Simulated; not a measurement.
## AlN: what the settings do to the optical spectrum

Aim: to see which settings the spectrum of AlN depends on, and what each costs. The cell comes from an older database entry, whose edges can differ from later determinations, mostly by under a per cent.

Calculated with an electronic-structure code; DFT, PBE, plane-wave PAW, default files, scalar-relativistic, independent-particle optical response without local fields.

The database entry behind the starting cell differs from later determinations by our own check (inner coordinate u about 0.002 short), so it need not match the best structure at ambient conditions.

In doubt: masses and optical values from hybrid runs of this build are listed as unsure, which bears on optical spectra.

## 1. Set-up

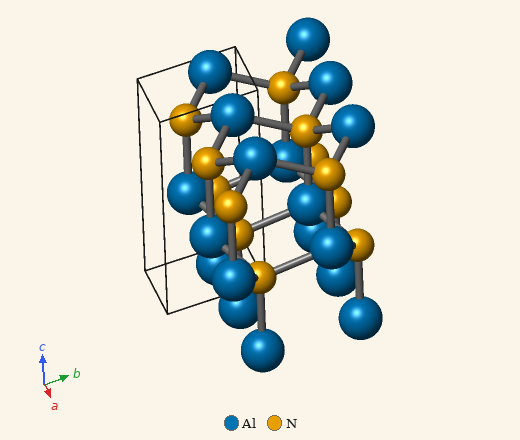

The cell as given, slightly off an axis (aluminium blue, nitrogen orange). 3×2×1 cells are drawn. Some periodic images of atoms are drawn too.

## 2. Spectrum

With the density converged, the vertical transitions are summed over the zone.

Input file input.yaml:

```yaml
crystal:
  lattice:
    - [3.113, 0.0, 0.0]
    - [-1.5565, 2.695937082, 0.0]
    - [0.0, 0.0, 4.981]
  atoms:
    - { symbol: Al, position: [0.6666666667, 0.3333333333, 0.5] }
    - { symbol: Al, position: [0.3333333333, 0.6666666667, 0.0] }
    - { symbol: "N", position: [0.6666666667, 0.3333333333, 0.88] }
    - { symbol: "N", position: [0.3333333333, 0.6666666667, 0.38] }
kpoints:
  mp_grid: { grid: [8, 8, 5] }
scf:
  occupations: { method: fixed }
hamiltonian:
  xc: pbe
  pseudopotentials: { kind: paw }
output:
  optics:
    e_range: [0, 20]
    de: 0.05
    sigma: 0.1
    nscf_kmesh: { grid: [12, 12, 6] }
    bands: { spectra_wanted_up_to: 20 }
```

Command:

```bash
dft run input.yaml --threads 4 --pin off --max-ram 8192MiB --backend cpu --events-out ev --progress --plain --runs-dir out
```

Numbers of over 12 decimals in the logs are rounded to 6 here.

The log of the run:

```text
[...]
Crystal: 4 atoms, lattice volume = 41.803 Å³
Basis set: ecut = 420 eV, 809 PW (Γ)
Bands: 12, of which v1, the nominal top of the filled ones, is band 8 counted from 1 (7 counted from 0)
[...]
Space group: P63mc (ITA 186), of the structure as read, at distance tolerance 3.5e-5 Å
k-points: 30 of 320 (time reversal used)
[...]
preconditioner: auto → none  [insulator: Δε(μ)=4.209 eV  Ē_g=13.125 eV  n_scr=2 (ndim 8)  ℏωp=23.0 eV  f_vac=0.000  ε∞_Penn≈4.1]
[...]
SCF 1 converged in 7 iterations: F = -1848.497750 eV  dr2 = 7.34e-13
[...]
SCF converged after 7 iterations
Free energy (F): -1848.497750 eV
[...]
Fermi energy:    7.119498 eV
[...]
(head of the table of spectra)
# eps_inf(xx yy zz) = 4.589924 4.589924 4.772331
# eps_inf_bands = all
# eps_inf_summed_bands(xx yy zz) = 4.553137 4.553137 4.735980
# eps_inf_completed(xx yy zz) = 4.589924 4.589924 4.772331
# k_sum = mesh_cells
# eps2_relative_error = 0.0012
# eps_inf_relative_error = 0.0038
# f_sum_n_eff(xx yy zz) = 12.415622 12.415622 12.407312 of n_electrons = 16.000000
# f_sum_n_eff_momentum_only(xx yy zz) = 13.208674 13.208674 13.223000
# n_bands = 31
# n_bands_set_by = photon_energy
# valid_up_to_ev = 30.295759
# evaluated_top_ev = 48.550000
# all_electron_strengths = true
# band_completion = completed
# lanczos_steps = 8
# wanted_up_to_ev = 20.000000
# change_inside_cells = 0.0012 (estimated)
```

It took 14 s on 4 threads of Arm Neoverse V1, shared host; peak memory 0.68 GiB.

Numbers from this step:

| Item | Value |
| --- | --- |
| electronic dielectric constant ε∞, mean over x, y and z (by symmetry where fewer were run) | 4.651 |
| absorption onset, first axis (α over 10⁴ cm⁻¹, or the direct gap if that lies higher) | 4.380 eV |
| main peak of Im epsilon, first axis | 7.959 eV |
| least direct gap on the mesh | 4.213 eV |
| bands summed | 31 |
| spectra valid up to | 30.30 eV |
| program's estimate of the k-sum error in Im epsilon | 0.12 % |
| electrons in the f-sum | 12.42 |

The Im ε has structure finer than the step of the table below, so its rows give means over 2 eV, whole bins alone (the curve runs from 0 to 20 eV). Peaks (eV: height): E ∥ x or y 8.0: 10.0, 10.8: 7.49, 11.8: 6.00; E ∥ z 6.7: 10.2, 7.5: 10.1, 9.9: 7.65, 10.6: 6.32, 11.8: 7.90.

The Im ε by photon energy; means over each step:

| photon energy (eV) | E ∥ x or y | E ∥ z |
| --- | --- | --- |
| 2 | 0 | 0 |
| 4 | 0.173 | 0.244 |
| 6 | 2.75 | 4.61 |
| 8 | 7.71 | 6.03 |
| 10 | 5.06 | 5.69 |
| 12 | 5.16 | 5.05 |
| 14 | 3.02 | 2.71 |
| 16 | 1.23 | 1.26 |
| 18 | 0.546 | 0.539 |

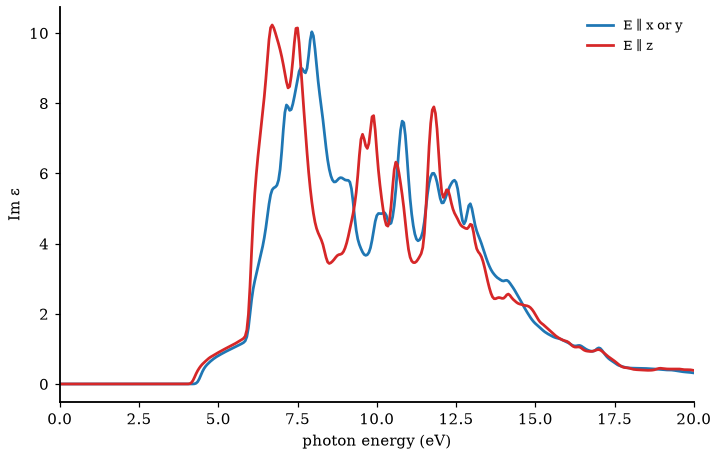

Im ε, plotted against photon energy.

## 3. Base functional on a coarse mesh, 8×8×5

To tell the functional's effect from that of the sum over k, the base functional is repeated as a sum at the points of a coarse mesh.

input.yaml, the sections that differ from step 2:

```yaml
kpoints:
  mp_grid: { grid: [6, 6, 4] }
scf:
  occupations: { method: fixed }
  n_extra_bands: 16
output:
  optics:
    e_range: [0, 15]
    de: 0.05
    sigma: 0.2
    nscf_kmesh: { grid: [8, 8, 5] }
    kdotp_interpolation: "off"
    bands: scf
# crystal, hamiltonian: as in step 2
```

The log of the run:

```text
[...]
Crystal: 4 atoms, lattice volume = 41.803 Å³
Basis set: ecut = 420 eV, 809 PW (Γ)
Bands: 24, of which v1, the nominal top of the filled ones, is band 8 counted from 1 (7 counted from 0)
[...]
k-points: 21 of 144 (time reversal used)
[...]
SCF 1 converged in 6 iterations: F = -1848.496645 eV  dr2 = 8.74e-12
[...]
SCF converged after 6 iterations
Free energy (F): -1848.496645 eV
[...]
Fermi energy:    7.120254 eV
[...]
(head of the table of spectra)
# eps_inf(xx yy zz) = 4.527502 4.527502 4.705486
# eps_inf_bands = summed_by_request
# eps_inf_summed_bands(xx yy zz) = 4.527502 4.527502 4.705486
# k_sum = mesh_points (output.optics.kdotp_interpolation: off)
# eps_inf_relative_error = 0.0119
# f_sum_n_eff(xx yy zz) = 11.424011 11.424011 11.398250 of n_electrons = 16.000000
# f_sum_n_eff_momentum_only(xx yy zz) = 12.441355 12.441355 12.449878
# n_bands = 24
# valid_up_to_ev = 20.504166
# evaluated_top_ev = 39.600000
# all_electron_strengths = true
```

The job ended after 1.7 s (4 threads; peak memory 0.29 GiB; 5.4 s of CPU time).

Numbers from this step:

```
electronic dielectric constant ε∞, mean over x, y and z (by symmetry where fewer were run) : 4.587
bands summed                                                                               : 24
spectra valid up to                                                                        : 20.50 eV
electrons in the f-sum                                                                     : 11.42
```

The sum runs over mesh points 0.29 Å⁻¹ apart with no interpolation, so peaks are partly noise of the mesh and static values carry its error.

The runs together, line E ∥ x or y. Im ε, E ∥ x or y against photon energy; read off at these points:

| photon energy (eV) | base run | base functional on a coarse mesh, 8×8×5 |
| --- | --- | --- |
| 2.0 | 0 | 0 |
| 4.0 | 0 | 0.0129 |
| 6.0 | 1.99 | 1.97 |
| 7.6 | 9.00 | 10.6 |
| 8.0 | 9.92 | 8.75 |
| 9.1 | 5.80 | 7.53 |
| 10.0 | 4.80 | 5.47 |
| 10.8 | 7.49 | 5.72 |
| 12.0 | 5.29 | 5.48 |
| 14.0 | 2.93 | 2.73 |
| 16.0 | 1.19 | - |
| 18.0 | 0.454 | - |
| 20.0 | 0.315 | - |

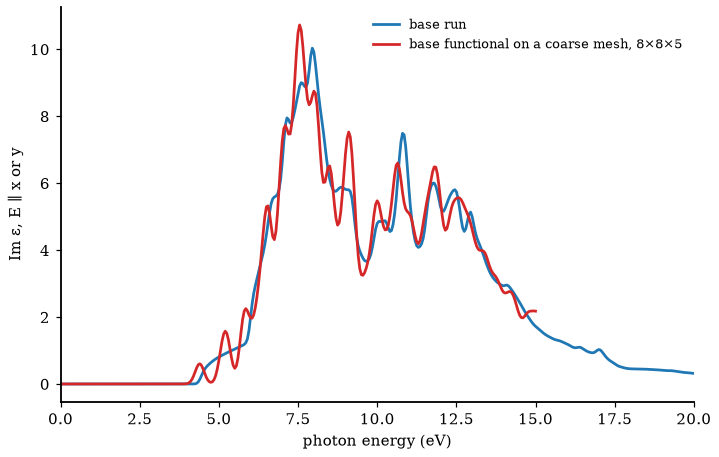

Im ε, E ∥ x or y against photon energy.

ε∞ goes from 4.65 to 4.59 and the least direct gap stays at 4.21 eV, in 12 % of the base run's time. The lines are 0.2 eV wide here and 0.1 eV there, which moves peaks by itself. This run lacks the estimate for the higher bands; the summed bands alone gave 4.61 in the other.

## 4. Hybrid HSE06

A hybrid functional mixes in exact exchange, which opens the gap towards quasiparticle values at a higher cost.

This step: DFT, HSE06, plane-wave PAW, default files, scalar-relativistic, independent-particle optical response without local fields.

Changes to input.yaml since step 3:

```diff
@@ -16,3 +16,3 @@
 hamiltonian:
-  xc: pbe
+  xc: hse06
   pseudopotentials: { kind: paw }
@@ -23,4 +23,3 @@
     sigma: 0.2
-    nscf_kmesh: { grid: [8, 8, 5] }
-    kdotp_interpolation: "off"
+    nscf_kmesh: { grid: [9, 9, 5] }
     bands: scf
```

The log of the run:

```text
[...]
Crystal: 4 atoms, lattice volume = 41.803 Å³
Basis set: ecut = 420 eV, 809 PW (Γ)
Bands: 24, of which v1, the nominal top of the filled ones, is band 8 counted from 1 (7 counted from 0)
[...]
k-points: 21 of 144 (time reversal used)
[...]
SCF 3 converged in 5 iterations: F = -1849.421244 eV  dr2 = 3.92e-12
[...]
SCF 4 converged in 2 iterations: F = -1849.421244 eV  dr2 = 2.29e-12
[...]
Free energy (F): -1849.421244 eV
[...]
Fermi energy:    6.200834 eV
[...]
(head of the table of spectra)
# eps_inf(xx yy zz) = 3.808281 3.808281 3.931046
# eps_inf_bands = summed_by_request
# eps_inf_summed_bands(xx yy zz) = 3.808281 3.808281 3.931046
# k_sum = mesh_points (a hybrid's exchange is known at the k-points alone)
# f_sum_n_eff(xx yy zz) = 12.812362 12.812362 12.775555 of n_electrons = 16.000000
# f_sum_n_eff_momentum_only(xx yy zz) = 10.969457 10.969457 10.966434
# n_bands = 24
# valid_up_to_ev = 17.123737
# evaluated_top_ev = 43.250000
# all_electron_strengths = true
```

The job ended after 8 min (4 threads; peak memory 0.94 GiB; 31 min of CPU time).

This step gave:

| Property | Result |
| --- | --- |
| electronic dielectric constant ε∞, mean over x, y and z (by symmetry where fewer were run) | 3.849 |
| least direct gap on the mesh | 5.580 eV |
| spectra valid up to | 17.12 eV |
| electrons in the f-sum | 12.81 |

The sum runs over mesh points 0.26 Å⁻¹ apart with no interpolation, so peaks are partly noise of the mesh and static values carry its error.

The Im ε, E ∥ x or y has structure finer than the step of the table below, so its rows give means over 1 eV, whole bins alone (the curve runs from 0 to 15 eV). Peaks (eV: height): yardstick 7.5: 10.7, 9.1: 7.53, 10.7: 6.60, 11.8: 6.49; hybrid HSE06 8.9: 8.99, 9.6: 7.77, 10.6: 6.80, 12.7: 5.84, 13.4: 5.74.

The runs together, line E ∥ x or y. The Im ε, E ∥ x or y by photon energy; means over each step:

| photon energy (eV) | yardstick | hybrid HSE06 |
| --- | --- | --- |
| 3 | 0 | 0 |
| 4 | 0.166 | 0 |
| 5 | 0.671 | 0.00351 |
| 6 | 2.41 | 0.315 |
| 7 | 6.71 | 1.06 |
| 8 | 8.18 | 3.67 |
| 9 | 5.66 | 7.20 |
| 10 | 4.57 | 6.20 |
| 11 | 5.25 | 4.38 |
| 12 | 5.52 | 4.64 |
| 13 | 4.65 | 5.08 |
| 14 | 2.87 | 5.13 |

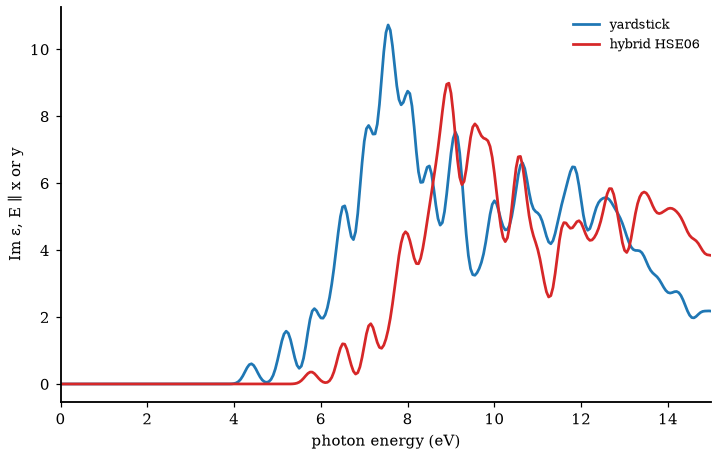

Im ε, E ∥ x or y against photon energy.

Against “base functional on a coarse mesh, 8×8×5”: ε∞ goes from 4.59 to 3.85 and the least direct gap goes from 4.21 to 5.58 eV, at 282 times that run's time.

## 5. Functional r2SCAN

r2SCAN is a meta-GGA; through the kinetic-energy density it tends to open gaps somewhat over a GGA.

This step: DFT, r2SCAN, plane-wave PAW, default files, scalar-relativistic, independent-particle optical response without local fields.

Changes to input.yaml since step 4:

```diff
@@ -11,8 +11,7 @@
 kpoints:
-  mp_grid: { grid: [6, 6, 4] }
+  mp_grid: { grid: [8, 8, 5] }
 scf:
   occupations: { method: fixed }
-  n_extra_bands: 16
 hamiltonian:
-  xc: hse06
+  xc: r2scan
   pseudopotentials: { kind: paw }
@@ -20,6 +19,6 @@
   optics:
-    e_range: [0, 15]
+    e_range: [0, 20]
     de: 0.05
-    sigma: 0.2
-    nscf_kmesh: { grid: [9, 9, 5] }
-    bands: scf
+    sigma: 0.1
+    nscf_kmesh: { grid: [12, 12, 6] }
+    bands: { spectra_wanted_up_to: 20 }
```

The log of the run:

```text
[...]
Crystal: 4 atoms, lattice volume = 41.803 Å³
Basis set: ecut = 500 eV, 1087 PW (Γ), exchange–correlation on 96×96×160 points (64 copies of the dense FFT grid, shifted against one another)
Bands: 12, of which v1, the nominal top of the filled ones, is band 8 counted from 1 (7 counted from 0)
[...]
k-points: 30 of 320 (time reversal used)
[...]
SCF 1 converged in 9 iterations: F = -1856.968577 eV  dr2 = 3.52e-12
[...]
SCF converged after 9 iterations
Free energy (F): -1856.968577 eV
[...]
Fermi energy:    6.859082 eV
[...]
(head of the table of spectra)
# eps_inf(xx yy zz) = 4.146138 4.146138 4.291826
# eps_inf_bands = all
# eps_inf_summed_bands(xx yy zz) = 4.111523 4.111523 4.257575
# eps_inf_completed(xx yy zz) = 4.146138 4.146138 4.291826
# k_sum = mesh_cells
# eps2_relative_error = 0.0012
# eps_inf_relative_error = 0.0038
# f_sum_n_eff(xx yy zz) = 13.108336 13.108336 13.099581 of n_electrons = 16.000000
# f_sum_n_eff_momentum_only(xx yy zz) = 12.645972 12.645972 12.659268
# n_bands = 31
# n_bands_set_by = photon_energy
# valid_up_to_ev = 31.842606
# evaluated_top_ev = 51.050000
# all_electron_strengths = true
# band_completion = completed
# lanczos_steps = 8
# wanted_up_to_ev = 20.000000
# change_inside_cells = 0.0008 (estimated)
```

Elapsed: 20 s, on 4 threads; peak memory 0.8 GiB.

Numbers from this step:

```
electronic dielectric constant ε∞, mean over x, y and z (by symmetry where fewer were run) : 4.195
absorption onset, first axis (α over 10⁴ cm⁻¹, or the direct gap if that lies higher)      : 5.035 eV
main peak of Im epsilon, first axis                                                        : 8.743 eV
least direct gap on the mesh                                                               : 4.859 eV
bands summed                                                                               : 31
spectra valid up to                                                                        : 31.84 eV
electrons in the f-sum                                                                     : 13.11
```

The Im ε, E ∥ x or y has structure finer than the step of the table below, so its rows give means over 1 eV, whole bins alone (the curve runs from 0 to 20 eV). Peaks (eV: height): base run 8.0: 10.0, 10.8: 7.49, 11.8: 6.00; functional r2SCAN 8.8: 8.87, 11.7: 7.00, 12.7: 5.58.

The runs together, line E ∥ x or y. The Im ε, E ∥ x or y by photon energy; means over each step:

| photon energy (eV) | base run | functional r2SCAN |
| --- | --- | --- |
| 3 | 0 | 0 |
| 4 | 0.0333 | 0 |
| 5 | 0.776 | 0.197 |
| 6 | 2.27 | 0.849 |
| 7 | 6.69 | 3.15 |
| 8 | 8.57 | 6.86 |
| 9 | 5.43 | 7.13 |
| 10 | 4.38 | 4.55 |
| 11 | 5.48 | 4.33 |
| 12 | 5.56 | 5.19 |
| 13 | 4.58 | 5.24 |
| 14 | 2.94 | 4.16 |
| 15 | 1.79 | 2.85 |
| 16 | 1.20 | 1.75 |
| 17 | 0.890 | 1.18 |
| 18 | 0.476 | 0.910 |
| 19 | 0.411 | 0.500 |

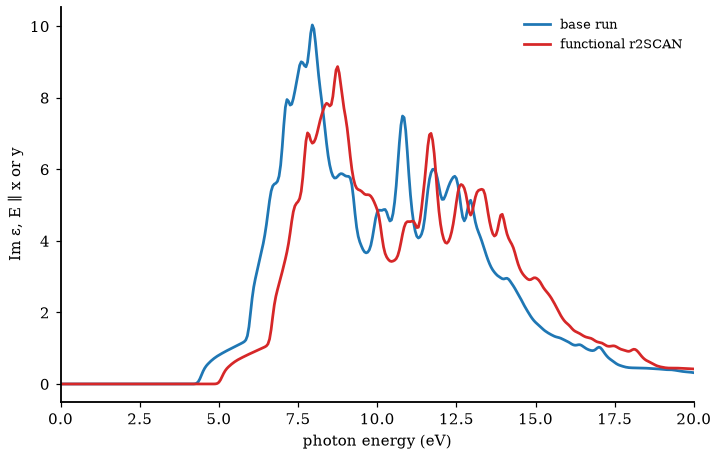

Im ε, E ∥ x or y, plotted against photon energy.

ε∞ goes from 4.65 to 4.19, the least direct gap goes from 4.21 to 4.86 eV, the onset goes from 4.38 to 5.04 eV and the main peak goes from 7.96 to 8.74 eV, at 1.5 times the base run's time.

## 6. Functional LDA

The cell stays as it is, so only the potential changes with the functional.

This step: DFT, LDA, plane-wave PAW, default files, scalar-relativistic, independent-particle optical response without local fields.

Changes to input.yaml since step 5:

```diff
@@ -15,3 +15,3 @@
 hamiltonian:
-  xc: r2scan
+  xc: lda
   pseudopotentials: { kind: paw }
```

The log of the run:

```text
[...]
Crystal: 4 atoms, lattice volume = 41.803 Å³
Basis set: ecut = 420 eV, 809 PW (Γ)
Bands: 12, of which v1, the nominal top of the filled ones, is band 8 counted from 1 (7 counted from 0)
[...]
k-points: 30 of 320 (time reversal used)
[...]
SCF 1 converged in 7 iterations: F = -1779.698433 eV  dr2 = 4.80e-12
[...]
SCF converged after 7 iterations
Free energy (F): -1779.698433 eV
[...]
Fermi energy:    6.822122 eV
[...]
(head of the table of spectra)
# eps_inf(xx yy zz) = 4.669944 4.669944 4.849166
# eps_inf_bands = all
# eps_inf_summed_bands(xx yy zz) = 4.632460 4.632460 4.812073
# eps_inf_completed(xx yy zz) = 4.669944 4.669944 4.849166
# k_sum = mesh_cells
# eps2_relative_error = 0.0003
# eps_inf_relative_error = 0.0038
# f_sum_n_eff(xx yy zz) = 12.358016 12.358016 12.348994 of n_electrons = 16.000000
# f_sum_n_eff_momentum_only(xx yy zz) = 13.217566 13.217566 13.230057
# n_bands = 31
# n_bands_set_by = photon_energy
# valid_up_to_ev = 30.110804
# evaluated_top_ev = 48.100000
# all_electron_strengths = true
# band_completion = completed
# lanczos_steps = 8
# wanted_up_to_ev = 20.000000
# change_inside_cells = 0.0013 (estimated)
```

The job ended after 20 s (4 threads; peak memory 0.69 GiB).

Read-outs, printed or worked out from the files:

- electronic dielectric constant ε∞, mean over x, y and z (by symmetry where fewer were run): 4.730
- absorption onset, first axis (α over 10⁴ cm⁻¹, or the direct gap if that lies higher): 4.406 eV
- main peak of Im epsilon, first axis: 7.831 eV
- least direct gap on the mesh: 4.239 eV
- spectra valid up to: 30.11 eV
- program's estimate of the k-sum error in Im epsilon: 0.03 %
- electrons in the f-sum: 12.36

The Im ε, E ∥ x or y has structure finer than the step of the table below, so its rows give means over 1 eV, whole bins alone (the curve runs from 0 to 20 eV). Peaks (eV: height): base run 8.0: 10.0, 10.8: 7.49, 11.8: 6.00; functional LDA 7.8: 10.5, 10.7: 7.53, 11.6: 6.12.

The runs together, line E ∥ x or y. Table of Im ε, E ∥ x or y by photon energy; means over each step:

| photon energy (eV) | base run | functional LDA |
| --- | --- | --- |
| 3 | 0 | 0 |
| 4 | 0.0333 | 0.0255 |
| 5 | 0.776 | 0.771 |
| 6 | 2.27 | 2.62 |
| 7 | 6.69 | 7.25 |
| 8 | 8.57 | 8.57 |
| 9 | 5.43 | 5.34 |
| 10 | 4.38 | 4.71 |
| 11 | 5.48 | 5.56 |
| 12 | 5.56 | 5.76 |
| 13 | 4.58 | 4.23 |
| 14 | 2.94 | 2.79 |
| 15 | 1.79 | 1.64 |
| 16 | 1.20 | 1.14 |
| 17 | 0.890 | 0.815 |
| 18 | 0.476 | 0.455 |
| 19 | 0.411 | 0.396 |

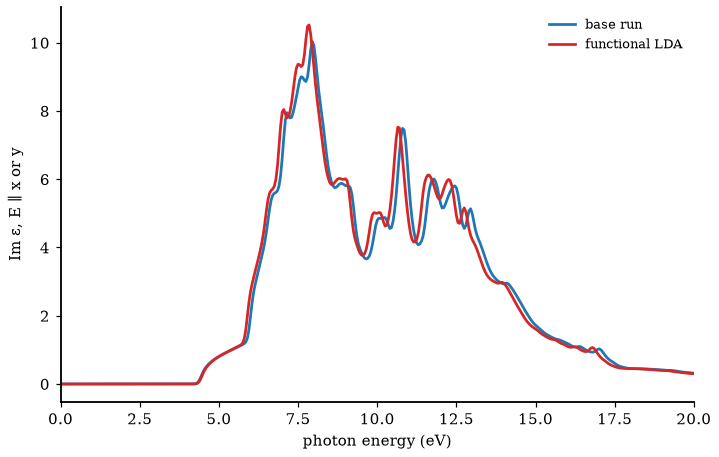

Im ε, E ∥ x or y against photon energy.

ε∞ goes from 4.65 to 4.73, the least direct gap goes from 4.21 to 4.24 eV, the onset goes from 4.38 to 4.41 eV and the main peak goes from 7.96 to 7.83 eV, at 1.4 times the base run's time.

(Part 1 of 2 ends here.)

[Logs are printed without paths, hosts, clocks, repeated set-up lines and the standing remarks that a program may print on its own settings, such as how far it seeks lower states.]

[Hosts, paths, dates, database ids (printed as entryN), source tags and the programs' standing remarks are cut or masked in the printed files.]
